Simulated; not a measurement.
# Infrared lines of KZnF₃

KZnF₃ in the cubic space group Pm3̄m, a = 4.048 Å. The modes were computed with r²SCAN by linear response, at the computed lattice constants. Each line is drawn with a width of 10 cm⁻¹, chosen for the plot; the lines are those of transverse modes, and the longitudinal ones of polar modes lie higher.

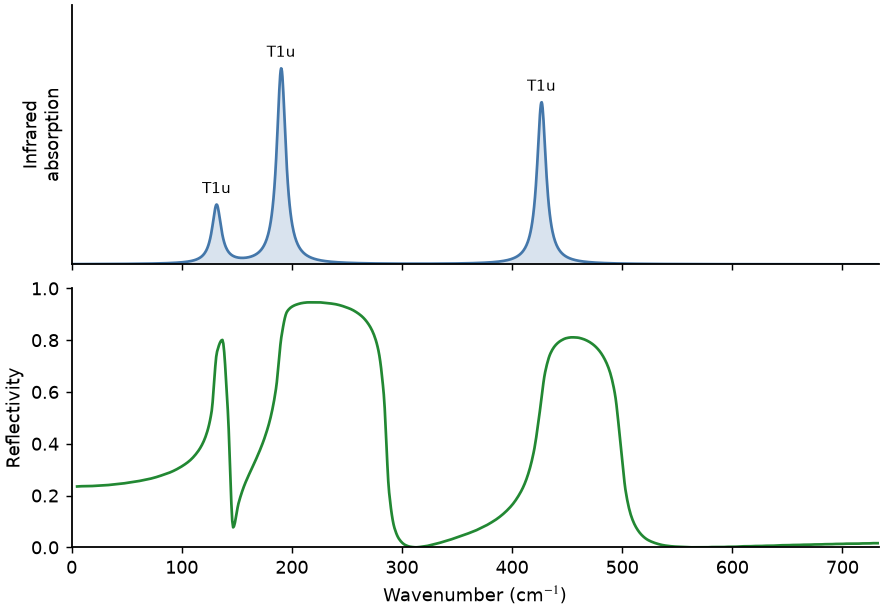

The primitive cell has five atoms, so there are 12 optical modes at the zone centre; they fall on four frequencies. In the infrared spectrum the T1u mode at 190.4 cm⁻¹ is the strongest. The vibrations raise the dielectric constant from 2.27 (electrons alone) to 8.31. More than 80 % of the light is reflected from about 135 to 135 cm⁻¹, from about 190 to 275 cm⁻¹ and from about 445 to 465 cm⁻¹: reststrahlen bands. The reflectivity treats each mode as an oscillator whose damping is assumed to be 2 % of its frequency.

```
frequency (cm⁻¹)  modes  symmetry  infrared (strongest = 100)
           131.7      3       T1u                          30
           159.0      3       T2u                           0
           190.4      3       T1u                         100
           426.8      3       T1u                          83
```

The run (DFPT phonons, r2SCAN, KZnF3, 5 atoms, k-mesh 6×6×6, cutoff 500 eV) took 4.7 min on 4 threads of Intel Xeon at 2.50GHz (Skylake/Cascade Lake), shared host.
